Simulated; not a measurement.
**BH₂ (doublet): inputs that go wrong at distance B1–H2 = 1.075 Å**

3 inputs are run for BH₂ (doublet) as typed; the log has to tell whether the result can be used and what must change.

Method: the settings change from run to run; program: unnamed code, Gaussian basis.

15 further runs of the same task are left out: 11 that didn't finish, 4 set aside as unsound or not needed.

**1. The geometry**

The geometry derives from a PBE0/def2-TZVP stationary point (not a proven minimum). One bond is set to the value named and the two fragments are kept rigid.

3 atoms, charge 0, spin multiplicity 2.

Atoms are counted from 1 here; the program's logs count them from 0.

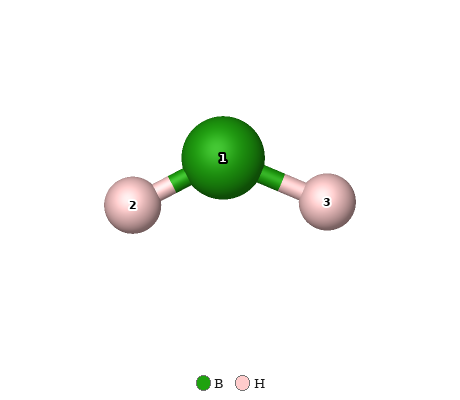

The geometry (boron green, hydrogen pink); atoms are numbered from 1 in the order of the file.

**2. Attempt 1**

The input, in.yaml:

```yaml
crystal:
  periodic: [false, false, false]
  atoms:
    - {symbol: B, position_ang: [0.000000, -0.076102, -0.008260]}
    - {symbol: H, position_ang: [0.000000, 0.383288, -0.980158]}
    - {symbol: H, position_ang: [0.000000, 0.432971, 1.068748]}
basis:
  gaussian: {orbitals: 6-31G}
magnetization: {spin_polarized: false, initial_magnetization: 1}
correlation: {method: sc_nevpt2, electrons: outside_noble_gas, active_space: {window: {electrons: 1, orbitals: 8}, states: [{multiplicity: 2, weights: [0.5, 0.5, 1]}]}}
output: {forces: true}
```

Launch:

```sh
dft run in.yaml --threads 1 --pin off --events-out ev --progress --plain --max-ram 2393MiB
```

Output:

```text
Functional definition: HF
  name "HF"
  cite "Fock, Z. Phys. 61, 126 (1930) doi:10.1007/BF01340294"
  parent pbe
  exchange = exact_x
  correlation = 0
285 factors; integrals over basis functions are off by at most 8.5e-8 eV
mean field evaluation 1: about -699.6163 eV, gradient 8.5e0 eV
mean field evaluation 2: about -699.6130 eV, gradient 8.5e0 eV
mean field evaluation 4: about -700.1930 eV, gradient 2.9e-1 eV
mean field evaluation 8: about -700.1935 eV, gradient 7.7e-4 eV
mean field evaluation 16: about -700.1932 eV, gradient 2.2e-1 eV
mean field -700.19352287 eV, -25.7316373571 hartree, gradient 3.5e-6 eV, S^2 0.750000; 2 other end points of the search recorded, 0 dependent functions left out
reference -700.19352287 eV, -25.7316373571 hartree; 4, 3 occupied and 9, 10 virtual orbitals, 285 factors
state -699.95918689 eV, -25.7230256688 hartree
state -698.75747680 eV, -25.6788636375 hartree
state -691.01783237 eV, -25.3944369507 hartree
state -699.95918689 eV, -25.7230256688 hartree; corrected -701.09303199 eV, -25.7646937077 hartree
state -698.75747680 eV, -25.6788636375 hartree; corrected -699.89865680 eV, -25.7208012292 hartree
state -691.01783237 eV, -25.3944369507 hartree; corrected -692.16164595 eV, -25.4364713247 hartree
WARN: 5 active orbitals are nearly empty or full. The corrections depend on them more than the energy does, and are more stable in an active space without them
the calculation of the forces begins
Error: an active orbital is full or empty, and SC-NEVPT2 has no forces then: leave it out of the active space
```

Run time: 0.15 s. Hardware: 1 thread of Arm Neoverse V2, shared host.

Diagnosis: The run stopped with an error. It says: «an active orbital is full or empty, and SC-NEVPT2 has no forces then: leave it out of the active space». Cure: drop the forces, or choose an active space whose orbitals are all partly filled.

**3. Attempt 2**

The input, in.yaml:

```yaml
crystal:
  periodic: [false, false, false]
  atoms:
    - {symbol: B, position_ang: [0.000000, -0.076102, -0.008260]}
    - {symbol: H, position_ang: [0.000000, 0.383288, -0.980158]}
    - {symbol: H, position_ang: [0.000000, 0.432971, 1.068748]}
basis:
  gaussian: {orbitals: aug-cc-pVDZ}
magnetization: {spin_polarized: false, initial_magnetization: 1}
hamiltonian: {xc: r2scan}
correlation: {method: fic_mrcisd_q, electrons: valence, active_space: {window: {electrons: 3, orbitals: 3}}}
```

The command is unchanged.

Output:

```text
Error: invalid value for `correlation.active_space`: it starts from restricted Hartree–Fock orbitals; set hamiltonian.xc: hf without magnetization.spin_polarized
```

It took 0.03 s on 1 thread of Arm Neoverse V2, shared host.

Diagnosis: The run was refused. An active space is asked on a functional's orbitals. Cure: start from Hartree-Fock.

**4. Attempt 3**

The input, in.yaml:

```yaml
crystal:
  periodic: [false, false, false]
  atoms:
    - {symbol: B, position_ang: [0.000000, -0.076102, -0.008260]}
    - {symbol: H, position_ang: [0.000000, 0.383288, -0.980158]}
    - {symbol: H, position_ang: [0.000000, 0.432971, 1.068748]}
basis:
  gaussian: {orbitals: aug-cc-pVDZ}
correlation: {method: fic_mrcisd_q, electrons: all, active_space: {window: {electrons: 3, orbitals: 3}}}
magnetization: {spin_polarized: true, initial_magnetization: 1}
```

The command is unchanged.

Output:

```text
Error: invalid value for `correlation.active_space`: it starts from restricted Hartree–Fock orbitals; set hamiltonian.xc: hf without magnetization.spin_polarized
```

Wall time 0.03 s (1 thread of Arm Neoverse V2, shared host).

**Diagnosis.** The run was refused. An active space is asked on unrestricted orbitals. Cure: drop spin_polarized: true.

**5. How the runs ended**

| attempt | level | ended | cause | time |
| --- | --- | --- | --- | --- |
| 1 | NEVPT2(1,8)/6-31G | stopped by an error | an active orbital is full or empty, and SC-NEVPT2 has no forces then: leave it out of the active space | 0.15 s |
| 2 | MRCISD+Q(3,3)/aug-cc-pVDZ | refused | an active space is asked on a functional's orbitals | 0.03 s |
| 3 | MRCISD+Q(3,3)/aug-cc-pVDZ | refused | an active space is asked on unrestricted orbitals | 0.03 s |

1 stopped by an error, 2 refused.
